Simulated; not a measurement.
# CsPbCl3: a relaxation

Wanted: a converged relaxation for CsPbCl3, and a check of what comes out. The structure is shown as the input types it.

A COD entry behind a cell of this session may itself be a prediction, so a difference from it is no test against experiment.

Computed with an electronic-structure code (Kohn-Sham DFT, with the functional, basis and potentials that each input names (as first typed), unless a step's input says otherwise).

7 further runs of the same task are left out: 1 that didn't finish, 6 set aside as unsound or not needed. Runs told in other sessions of the task aren't counted.

## 1. The starting structure

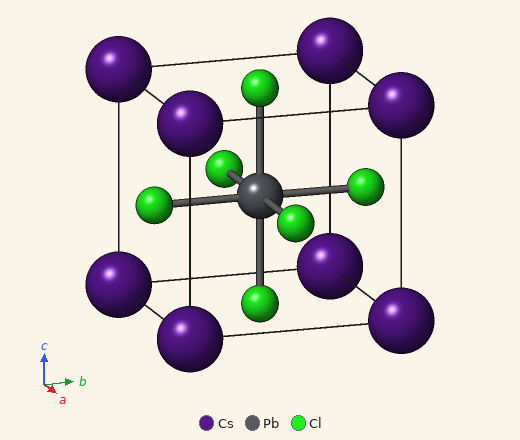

The starting structure, seen slightly off an axis (caesium purple, lead dark grey, chlorine green). Atoms on the faces are drawn again on the opposite ones.

Coordinates:

```cif
data_structure
_symmetry_space_group_name_H-M 'P 1'
_symmetry_Int_Tables_number 1
_cell_length_a 5.7337
_cell_length_b 5.7337
_cell_length_c 5.7338
_cell_angle_alpha 90.000
_cell_angle_beta 90.000
_cell_angle_gamma 90.000
_cell_volume 188.50
loop_
_atom_site_label
_atom_site_type_symbol
_atom_site_fract_x
_atom_site_fract_y
_atom_site_fract_z
_atom_site_occupancy
Cs1 Cs 0.00000 0.00000 0.00093 1
Pb1 Pb 0.50000 0.50000 0.49722 1
Cl1 Cl 0.50000 0.50000 0.99701 1
Cl2 Cl 0.00000 0.50000 0.49542 1
Cl3 Cl 0.50000 0.00000 0.49542 1
```

## 2. The run

File input.yaml:

```yaml
crystal:
  lattice:
    - [5.7337004374, 0.0, 0.0]
    - [0.0, 5.7337004374, 0.0]
    - [0.0, 0.0, 5.7337945787]
  atoms:
    - { symbol: Cs, position: [0.0, 0.0, 0.000933367] }
    - { symbol: Pb, position: [0.5, 0.5, 0.4972193261] }
    - { symbol: Cl, position: [0.5, 0.5, 0.9970103174] }
    - { symbol: Cl, position: [0.0, 0.5, 0.4954184948] }
    - { symbol: Cl, position: [0.5, 0.0, 0.4954184948] }
basis:
  ecutwfc: 420
kpoints:
  mp_grid: { grid: [4, 4, 4] }
hamiltonian:
  xc: pbe
  hubbard: { sites: [{ species: Cs, l: p, u_eff: 20.0 }] }
scf:
  occupations: { method: gaussian, width: 0.02 }
  max_iter: 80
output:
  forces: true
  eigenvalues: true
  stress: true
relax:
  adjacent_minimum: "off"
  f_tol: 0.01
  max_steps: 50
  cell: { stress_tol: 0.1 }
```

Launch:

```sh
$ dft run input.yaml --threads 8 --pin off --max-ram 14336MiB --backend cpu --events-out ev --progress --plain --runs-dir out
```

The log of the run:

```text
Warning: RAYON_NUM_THREADS=8 ignored (pool sized by the plan → 8); use --threads N
The last accepted step is kept in <dir> (removed where the run ends without a failure and the disk answers)
Cs: projections on atomic orbitals take those of the free atom [Kr 4d10] 5s2 5p6 6s1, of charge +0.00 (hamiltonian.pseudopotentials.projection_atoms); the dataset's partial waves leave at most 8.5e-6 of an orbital's norm unspanned inside its sphere
Cs: the file doesn't list 6p, so it is added from the neutral free atom; the dataset's partial waves leave at most 1.9e-4 of an orbital's norm unspanned inside its sphere
Pb: projections on atomic orbitals take those of the free atom [Xe 4f14] 5d10 6s2 6p2, of charge +0.00 (hamiltonian.pseudopotentials.projection_atoms); the dataset's partial waves leave at most 2.1e-5 of an orbital's norm unspanned inside its sphere
Cl: projections on atomic orbitals take those of the free atom [Ne] 3s2 3p5, of charge +0.00 (hamiltonian.pseudopotentials.projection_atoms); the dataset's partial waves leave at most 2.1e-7 of an orbital's norm unspanned inside its sphere
Engine: dft, aarch64-unknown-linux-gnu
Pseudopotentials: kind: paw
Pseudopotential: Cs, paw, valence charge 9, recommended cutoff 420 eV (normal), Cs.paw
Pseudopotential: Pb, paw, valence charge 14, recommended cutoff 420 eV (normal), Pb.paw
Pseudopotential: Cl, paw, valence charge 7, recommended cutoff 420 eV (normal), Cl.paw
Functional definition: PBE
  parameter kappa = 0.804
  parameter beta = 0.06672455060314922
  exchange = pbe_x(kappa = kappa, mu = beta*pi^2/3)
  correlation = pbe_c(beta = beta)
Crystal: 5 atoms, lattice volume = 188.500 Å³
Basis set: ecut = 420 eV, 3743 PW (Γ), exchange–correlation on 80×80×80 points (8 copies of the dense FFT grid, shifted against one another)
Bands: 27, of which v1, the nominal top of the filled ones, is band 22 counted from 1 (21 counted from 0)
Symmetry: 8 space group operations
Space group: P4mm (ITA 99), of the structure as read, at distance tolerance 5.7e-5 Å
k-points: 18 of 64 (time reversal used)
Non-local potential: Cs, projectors of the file, l = 0: 3, l = 1: 2, l = 2: 2, l = 3: 2
Non-local potential: Pb, projectors of the file, l = 0: 2, l = 1: 2, l = 2: 2, l = 3: 2
Non-local potential: Cl, projectors of the file, l = 0: 2, l = 1: 2, l = 2: 2
PAW form: soft (Blöchl's): semilocal exchange-correlation on the pseudo side does not see the compensation charge
PAW one-centre angular grid: Cs, 194 points (default); XC on 64 Gauss nodes
PAW one-centre angular grid: Pb, 590 points (default); XC on 64 Gauss nodes
PAW one-centre angular grid: Cl, 110 points (default); XC on 64 Gauss nodes
Initial density: superposition of atomic densities (chi_scale 0.1, normalization cell, long waves of neutral atoms under a Hubbard term (reshape's long-wave potential 0.01 eV rms, cloud 3.46 Å wide))
Initial wavefunctions: pseudopotential atomic-orbital guess
Functional: x = pbe(κ = 0.804, μ = 0.2195149727645171), c = pbe(β = 0.06672455060314922)
SCF iter   1: F=—  HF=-20820.235015 eV  |F-HF|=—  |Δ(HF+E_count)|=         —  Δρ=1.84e-2  dr2=1.52e0  ethr=3.10e-3  ⟨swp⟩=7.6  Hψ=2561  notcnv=0
preconditioner: auto → Resta (q_TF=auto, 2.141 Å⁻¹)  ε∞=2.9  [insulator: Δε(μ)=1.931 eV  Ē_g=12.717 eV  σ=0.020 eV  W_gap=1.00  n_scr=26 (ndim 8)  ℏωp=17.5 eV  f_vac=0.020  D(μ)=0.00/eV (n_scr^D=0)  ε∞_Penn≈2.9]
SCF iter   2: F=—  HF=-20819.838204 eV  |F-HF|=—  |Δ(HF+E_count)|=   3.97e-1  Δρ=1.01e-2  dr2=5.60e-1  ethr=3.10e-3  ⟨swp⟩=3.0  Hψ=978  notcnv=0  defer=18
SCF iter   3: F=—  HF=-20819.631833 eV  |F-HF|=—  |Δ(HF+E_count)|=   2.06e-1  Δρ=1.94e-3  dr2=1.77e-2  ethr=1.27e-3  ⟨swp⟩=4.9  Hψ=1341  notcnv=0  defer=17
SCF iter   4: F=—  HF=-20819.631824 eV  |F-HF|=—  |Δ(HF+E_count)|=   9.04e-6  Δρ=6.84e-4  dr2=1.09e-3  ethr=4.03e-5  ⟨swp⟩=4.1  Hψ=1056  notcnv=0  defer=18
SCF iter   5: F=—  HF=-20819.632350 eV  |F-HF|=—  |Δ(HF+E_count)|=   5.25e-4  Δρ=8.76e-5  dr2=1.58e-5  ethr=2.48e-6  ⟨swp⟩=2.1  Hψ=991  notcnv=0  defer=18
SCF iter   6: F=—  HF=-20819.632377 eV  |F-HF|=—  |Δ(HF+E_count)|=   2.70e-5  Δρ=3.14e-5  dr2=2.62e-6  ethr=3.58e-8  ⟨swp⟩=2.2  Hψ=886  notcnv=0  defer=18
SCF iter   7: F=—  HF=-20819.632377 eV  |F-HF|=—  |Δ(HF+E_count)|=   2.34e-7  Δρ=6.49e-6  dr2=1.00e-7  ethr=2.27e-10  ⟨swp⟩=12.2  Hψ=3697  notcnv=0
SCF iter   8: F=-20819.632377 eV  HF=-20819.632377 eV  |F-HF|=4.72e-9  |Δ(HF+E_count)|=   1.48e-7  Δρ=1.45e-6  dr2=3.76e-9  ethr=2.27e-10  ⟨swp⟩=6.0  Hψ=2098  notcnv=0
SCF 1 converged in 8 iterations: F = -20819.632377 eV  dr2 = 3.76e-9
relax step   1: F+E_penalty+E_count = -20819.63237725 eV  Δ(F+E_penalty+E_count) = +0.000e0 eV  max|allowed force component| = 1.051e-2 eV/Å  Δτ_max = 0.0000 Å  P = +1.807 GPa  Ω = 188.500 Å³  (8 SCF iters, dr2 threshold 1.00e-7 eV, accepted)
[... from here on, the SCF cycles and remarks between the steps are left out ...]
relax step   2: F+E_penalty+E_count = -20819.70686489 eV  Δ(F+E_penalty+E_count) = -7.449e-2 eV  max|allowed force component| = 1.208e-2 eV/Å  Δτ_max = 0.0036 Å  P = +0.884 GPa  Ω = 197.535 Å³  energy of the carried Pulay correction = -2.807e-4 eV  (5 SCF iters, dr2 threshold 5.00e-7 eV, accepted)
relax step   3: F+E_penalty+E_count = -20819.73610638 eV  Δ(F+E_penalty+E_count) = -2.924e-2 eV  max|allowed force component| = 1.677e-2 eV/Å  Δτ_max = 0.0092 Å  P = +0.139 GPa  Ω = 207.042 Å³  energy of the carried Pulay correction = -5.623e-4 eV  (5 SCF iters, dr2 threshold 5.00e-7 eV, accepted)
relax step   4: F+E_penalty+E_count = -20819.73721564 eV  Δ(F+E_penalty+E_count) = -1.109e-3 eV  max|allowed force component| = 2.194e-2 eV/Å  Δτ_max = 0.0095 Å  P = +0.010 GPa  Ω = 208.975 Å³  energy of the carried Pulay correction = -6.180e-4 eV  (5 SCF iters, dr2 threshold 4.80e-8 eV, accepted)
relax step   5: F+E_penalty+E_count = -20819.73820274 eV  Δ(F+E_penalty+E_count) = -9.871e-4 eV  max|allowed force component| = 3.533e-2 eV/Å  Δτ_max = 0.0258 Å  P = -0.039 GPa  Ω = 209.758 Å³  energy of the carried Pulay correction = -6.404e-4 eV  (6 SCF iters, dr2 threshold 3.01e-8 eV, accepted)
relax step   6: F+E_penalty+E_count = -20819.74001976 eV  Δ(F+E_penalty+E_count) = -1.817e-3 eV  max|allowed force component| = 5.027e-2 eV/Å  Δτ_max = 0.0308 Å  P = -0.058 GPa  Ω = 210.066 Å³  energy of the carried Pulay correction = -6.491e-4 eV  (5 SCF iters, dr2 threshold 7.80e-8 eV, accepted)
relax step   7: F+E_penalty+E_count = -20819.75131922 eV  Δ(F+E_penalty+E_count) = -1.130e-2 eV  max|allowed force component| = 9.441e-2 eV/Å  Δτ_max = 0.1042 Å  P = -0.042 GPa  Ω = 209.974 Å³  energy of the carried Pulay correction = -6.465e-4 eV  (6 SCF iters, dr2 threshold 1.58e-7 eV, accepted)
relax step   8: F+E_penalty+E_count = -20819.78529512 eV  Δ(F+E_penalty+E_count) = -3.398e-2 eV  max|allowed force component| = 1.256e-1 eV/Å  Δτ_max = 0.1950 Å  P = +0.068 GPa  Ω = 209.196 Å³  energy of the carried Pulay correction = -6.243e-4 eV  (6 SCF iters, dr2 threshold 5.00e-7 eV, accepted)
relax step   9: F+E_penalty+E_count = -20819.80763944 eV  Δ(F+E_penalty+E_count) = -2.234e-2 eV  max|allowed force component| = 1.256e-1 eV/Å  Δτ_max = 0.1276 Å  P = -0.129 GPa  Ω = 213.668 Å³  energy of the carried Pulay correction = -7.508e-4 eV  (6 SCF iters, dr2 threshold 5.00e-7 eV, accepted)
relax step  10: F+E_penalty+E_count = -20819.84323768 eV  Δ(F+E_penalty+E_count) = -3.560e-2 eV  max|allowed force component| = 2.186e-1 eV/Å  Δτ_max = 0.1952 Å  P = +0.074 GPa  Ω = 216.103 Å³  energy of the carried Pulay correction = -8.185e-4 eV  (6 SCF iters, dr2 threshold 5.00e-7 eV, accepted)
relax step  11: F+E_penalty+E_count = -20819.88093295 eV  Δ(F+E_penalty+E_count) = -3.770e-2 eV  max|allowed force component| = 2.785e-1 eV/Å  Δτ_max = 0.0759 Å  P = +0.098 GPa  Ω = 223.024 Å³  energy of the carried Pulay correction = -1.007e-3 eV  (6 SCF iters, dr2 threshold 5.00e-7 eV, accepted)
relax step  12: F+E_penalty+E_count = -20819.80662510 eV  Δ(F+E_penalty+E_count) = +7.431e-2 eV  max|allowed force component| = 1.182e0 eV/Å  Δτ_max = 0.1955 Å  P = +1.516 GPa  Ω = 229.159 Å³  energy of the carried Pulay correction = -1.168e-3 eV  (7 SCF iters, dr2 threshold 5.00e-7 eV, rejected (line search))
relax step  13: F+E_penalty+E_count = -20819.91881340 eV  Δ(F+E_penalty+E_count) = -3.788e-2 eV  max|allowed force component| = 1.902e-1 eV/Å  Δτ_max = 0.0556 Å  P = +0.167 GPa  Ω = 228.792 Å³  energy of the carried Pulay correction = -1.159e-3 eV  (9 SCF iters, accepted)
relax step  14: F+E_penalty+E_count = -20819.95115653 eV  Δ(F+E_penalty+E_count) = -3.234e-2 eV  max|allowed force component| = 5.281e-2 eV/Å  Δτ_max = 0.0588 Å  P = +0.279 GPa  Ω = 234.450 Å³  energy of the carried Pulay correction = -1.304e-3 eV  (6 SCF iters, dr2 threshold 5.00e-7 eV, accepted)
relax step  15: F+E_penalty+E_count = -20819.99326986 eV  Δ(F+E_penalty+E_count) = -4.211e-2 eV  max|allowed force component| = 4.075e-2 eV/Å  Δτ_max = 0.0591 Å  P = +0.323 GPa  Ω = 240.717 Å³  energy of the carried Pulay correction = -1.460e-3 eV  (6 SCF iters, dr2 threshold 5.00e-7 eV, accepted)
relax step  16: F+E_penalty+E_count = -20820.03824312 eV  Δ(F+E_penalty+E_count) = -4.497e-2 eV  max|allowed force component| = 4.111e-2 eV/Å  Δτ_max = 0.0727 Å  P = +0.194 GPa  Ω = 250.417 Å³  energy of the carried Pulay correction = -1.694e-3 eV  (6 SCF iters, dr2 threshold 5.00e-7 eV, accepted)
relax step  17: F+E_penalty+E_count = -20820.06041286 eV  Δ(F+E_penalty+E_count) = -2.217e-2 eV  max|allowed force component| = 1.082e-1 eV/Å  Δτ_max = 0.0837 Å  P = +0.083 GPa  Ω = 257.551 Å³  energy of the carried Pulay correction = -1.859e-3 eV  (6 SCF iters, dr2 threshold 5.00e-7 eV, accepted)
relax step  18: F+E_penalty+E_count = -20820.06122769 eV  Δ(F+E_penalty+E_count) = -8.148e-4 eV  max|allowed force component| = 1.215e-2 eV/Å  Δτ_max = 0.0183 Å  P = -0.022 GPa  Ω = 259.113 Å³  energy of the carried Pulay correction = -1.895e-3 eV  (5 SCF iters, dr2 threshold 5.00e-7 eV, accepted)
relax step  19: F+E_penalty+E_count = -20820.06144169 eV  Δ(F+E_penalty+E_count) = -2.140e-4 eV  max|allowed force component| = 4.872e-3 eV/Å  Δτ_max = 0.0173 Å  P = +0.013 GPa  Ω = 257.786 Å³  energy of the carried Pulay correction = -1.865e-3 eV  (7 SCF iters, dr2 threshold 9.22e-9 eV, accepted)
relax step  20: F+E_penalty+E_count = -20820.11299248 eV  Δ(F+E_penalty+E_count) = -5.155e-2 eV  max|allowed force component| = 3.669e-2 eV/Å  Δτ_max = 0.0000 Å  P = +0.299 GPa  Ω = 257.786 Å³  stress off target by 7.16e-1 GPa  SCF on the basis re-selected at this cell (its energy is not comparable with the rows above)  (7 SCF iters)
relax step  21: F+E_penalty+E_count = -20820.15831213 eV  Δ(F+E_penalty+E_count) = -4.532e-2 eV  max|allowed force component| = 5.348e-2 eV/Å  Δτ_max = 0.0474 Å  P = +0.240 GPa  Ω = 268.086 Å³  energy of the carried Pulay correction = -2.816e-4 eV  (6 SCF iters, dr2 threshold 5.00e-7 eV, accepted)
relax step  22: F+E_penalty+E_count = -20820.19633984 eV  Δ(F+E_penalty+E_count) = -3.803e-2 eV  max|allowed force component| = 7.074e-2 eV/Å  Δτ_max = 0.0597 Å  P = +0.233 GPa  Ω = 277.873 Å³  energy of the carried Pulay correction = -6.134e-4 eV  (6 SCF iters, dr2 threshold 5.00e-7 eV, accepted)
relax step  23: F+E_penalty+E_count = -20820.22819619 eV  Δ(F+E_penalty+E_count) = -3.186e-2 eV  max|allowed force component| = 2.041e-2 eV/Å  Δτ_max = 0.0434 Å  P = +0.143 GPa  Ω = 287.920 Å³  energy of the carried Pulay correction = -1.028e-3 eV  (6 SCF iters, dr2 threshold 5.00e-7 eV, accepted)
relax step  24: F+E_penalty+E_count = -20820.25307291 eV  Δ(F+E_penalty+E_count) = -2.488e-2 eV  max|allowed force component| = 5.504e-2 eV/Å  Δτ_max = 0.0421 Å  P = +0.129 GPa  Ω = 296.720 Å³  energy of the carried Pulay correction = -1.462e-3 eV  (8 SCF iters, dr2 threshold 5.00e-7 eV, accepted)
relax step  25: F+E_penalty+E_count = -20820.26987656 eV  Δ(F+E_penalty+E_count) = -1.680e-2 eV  max|allowed force component| = 4.927e-2 eV/Å  Δτ_max = 0.0357 Å  P = +0.152 GPa  Ω = 303.129 Å³  energy of the carried Pulay correction = -1.792e-3 eV  (7 SCF iters, dr2 threshold 4.26e-7 eV, accepted)
relax step  26: F+E_penalty+E_count = -20820.27563575 eV  Δ(F+E_penalty+E_count) = -5.759e-3 eV  max|allowed force component| = 1.483e-2 eV/Å  Δτ_max = 0.0388 Å  P = -0.001 GPa  Ω = 313.175 Å³  energy of the carried Pulay correction = -2.277e-3 eV  (8 SCF iters, dr2 threshold 1.66e-7 eV, accepted)
relax step  27: F+E_penalty+E_count = -20820.27584220 eV  Δ(F+E_penalty+E_count) = -2.065e-4 eV  max|allowed force component| = 7.633e-3 eV/Å  Δτ_max = 0.0073 Å  P = +0.002 GPa  Ω = 312.515 Å³  energy of the carried Pulay correction = -2.245e-3 eV  (5 SCF iters, dr2 threshold 1.37e-8 eV, accepted)
relax step  28: F+E_penalty+E_count = -20820.29680007 eV  Δ(F+E_penalty+E_count) = -2.096e-2 eV  max|allowed force component| = 1.762e-2 eV/Å  Δτ_max = 0.0000 Å  P = +0.103 GPa  Ω = 312.515 Å³  stress off target by 2.61e-1 GPa  SCF on the basis re-selected at this cell (its energy is not comparable with the rows above)  (7 SCF iters)
relax step  29: F+E_penalty+E_count = -20820.31226183 eV  Δ(F+E_penalty+E_count) = -1.546e-2 eV  max|allowed force component| = 4.107e-2 eV/Å  Δτ_max = 0.0350 Å  P = +0.118 GPa  Ω = 321.369 Å³  energy of the carried Pulay correction = -1.931e-4 eV  (6 SCF iters, dr2 threshold 1.70e-7 eV, accepted)
Crystal: 5 atoms, lattice volume = 331.479 Å³
Basis set: ecut = 420 eV, 6451 PW (Γ), exchange–correlation on 80×80×120 points (8 copies of the dense FFT grid, shifted against one another)
iter 1 solved again at ethr=1.08e-5 eV; its pass at ethr=3.10e-3 eV (dr2=4.77e-3 eV) is discarded
SCF iter   1: F=—  HF=-20820.322392 eV  |F-HF|=—  |Δ(HF+E_count)|=         —  Δρ=1.01e-3  dr2=4.82e-3  ethr=1.08e-5  ⟨swp⟩=2.3  Hψ=3408  notcnv=0
preconditioner: auto → Resta (q_TF=auto, 1.949 Å⁻¹)  ε∞=2.1  [insulator: Δε(μ)=3.164 eV  Ē_g=12.575 eV  σ=0.020 eV  W_gap=1.00  n_scr=36 (ndim 8)  ℏωp=13.2 eV  f_vac=0.442  D(μ)=0.00/eV (n_scr^D=0)  ε∞_Penn≈2.1  vacuum switching on, ρ_ref=1.1e-2 e/Å³]
SCF iter   2: F=—  HF=-20820.323976 eV  |F-HF|=—  |Δ(HF+E_count)|=   1.58e-3  Δρ=4.82e-4  dr2=9.89e-4  ethr=1.08e-5  ⟨swp⟩=3.2  Hψ=867  notcnv=0
SCF iter   3: F=—  HF=-20820.324004 eV  |F-HF|=—  |Δ(HF+E_count)|=   2.87e-5  Δρ=1.05e-4  dr2=4.45e-5  ethr=2.25e-6  ⟨swp⟩=2.0  Hψ=808  notcnv=0
SCF iter   4: F=—  HF=-20820.323935 eV  |F-HF|=—  |Δ(HF+E_count)|=   6.90e-5  Δρ=2.90e-5  dr2=4.10e-6  ethr=1.01e-7  ⟨swp⟩=2.0  Hψ=858  notcnv=0
SCF iter   5: F=—  HF=-20820.323935 eV  |F-HF|=—  |Δ(HF+E_count)|=   3.10e-7  Δρ=9.73e-6  dr2=2.83e-7  ethr=9.32e-9  ⟨swp⟩=2.2  Hψ=800  notcnv=0
```

It took 45 s on 8 threads of Arm Neoverse V2, shared host.

## 3. Diagnosis

The job was cancelled at its limit on wall time. It gives no final result.

Look at the input: hamiltonian.hubbard.sites is [{species: Cs, l: p, u_eff: 20.0}]. The Hubbard parameter is far from any physical value.

Fix: delete hamiltonian.hubbard.sites.

## 4. The mended run

Level of this run: DFT PBE, scalar-relativistic, plane waves, PAW.

Besides the cure, the input differs in scf.max_iter.

input.yaml, as its differences from that of step 2:

```diff
@@ -17,10 +17,8 @@
   xc: pbe
-  hubbard: { sites: [{ species: Cs, l: p, u_eff: 20.0 }] }
 scf:
   occupations: { method: gaussian, width: 0.02 }
-  max_iter: 80
 output:
   forces: true
+  stress: true
   eigenvalues: true
-  stress: true
 relax:
```

Launch:

```sh
$ dft run input.yaml --threads 8 --pin off --max-ram 14336MiB --backend cpu --events-out ev --progress --plain --runs-dir out
```

From the output:

```text
[...]
Basis set: ecut = 420 eV, 3743 PW (Γ), exchange–correlation on 80×80×80 points (8 copies of the dense FFT grid, shifted against one another)
[...]
k-points: 18 of 64 (time reversal used)
[...]
SCF iter   1: F=—  HF=-20823.325963 eV  |F-HF|=—  |Δ(HF+E_count)|=         —  Δρ=5.23e-4  dr2=5.63e-4  ethr=1.77e-3  ⟨swp⟩=8.5  Hψ=2539  notcnv=0
preconditioner: auto → Resta (q_TF=auto, 2.141 Å⁻¹)  ε∞=2.8  [insulator: Δε(μ)=2.212 eV  Ē_g=13.039 eV  σ=0.020 eV  W_gap=1.00  n_scr=26 (ndim 8)  ℏωp=17.5 eV  f_vac=0.078  D(μ)=0.00/eV (n_scr^D=0)  ε∞_Penn≈2.8]
SCF iter   2: F=—  HF=-20823.325210 eV  |F-HF|=—  |Δ(HF+E_count)|=   7.53e-4  Δρ=1.88e-4  dr2=6.40e-5  ethr=1.28e-6  ⟨swp⟩=3.0  Hψ=1265  notcnv=0  defer=16
[...]
relax step   1: F+E_penalty+E_count = -20823.32529467 eV  Δ(F+E_penalty+E_count) = +0.000e0 eV  max|allowed force component| = 8.877e-4 eV/Å  Δτ_max = 0.0000 Å  P = +0.080 GPa  Ω = 188.500 Å³  (6 SCF iters, dr2 threshold 1.00e-7 eV, accepted)
[...]
SCF iter   2: F=—  HF=-20823.325295 eV  |F-HF|=—  |Δ(HF+E_count)|=   7.25e-6  Δρ=5.06e-7  dr2=4.34e-10  ethr=5.70e-12  ⟨swp⟩=3.9  Hψ=1461  notcnv=0
SCF iter   3: F=-20823.325295 eV  HF=-20823.325295 eV  |F-HF|=5.64e-10  |Δ(HF+E_count)|=  7.02e-10  Δρ=2.75e-7  dr2=1.46e-10  ethr=1.00e-12  ⟨swp⟩=6.2  Hψ=2037  notcnv=0
[...]
relax step   2: F+E_penalty+E_count = -20823.32529467 eV  Δ(F+E_penalty+E_count) = -3.201e-10 eV  max|allowed force component| = 8.875e-4 eV/Å  Δτ_max = 0.0000 Å  P = +0.080 GPa  Ω = 188.500 Å³  stress off target by 8.01e-2 GPa  SCF on the basis re-selected at
[...]
SCF converged after 3 iterations
Free energy (F): -20823.325295 eV
[...]
E sigma→0 (E₀):  -20823.325295 eV
Fermi energy:    4.229771 eV
[...]
  P = ⅓ Tr σ = 0.0800 GPa (0.800 kbar)
[...]
--- Relaxed structure (1 steps of the walk, 1 accepted, 1 SCFs on fresh bases) ---
[...]
```

Run time: 2.4 s. Hardware: 8 threads of Arm Neoverse V2, shared host; peak memory 0.62 GiB.

## 5. What came out

| quantity | value |
| --- | --- |
| first try | out of time |
| cause | unphysical U |
| second try | converged |
| energy (zero set by the potentials) | -20823.3253 eV |
| pressure | 0.08 GPa |
| gap on the mesh | 2.20 eV |
| largest force | 0.001 eV/Å |

What this shows: The second try converges. The gap of the reference lacks spin-orbit coupling, though the cell holds Cs and Pb.

These are semilocal Kohn-Sham gaps, which aren't the measured quantity. Such gaps usually fall short of the measured ones; spin-orbit coupling, left out here, narrows gaps with Pb, so the two errors partly cancel.
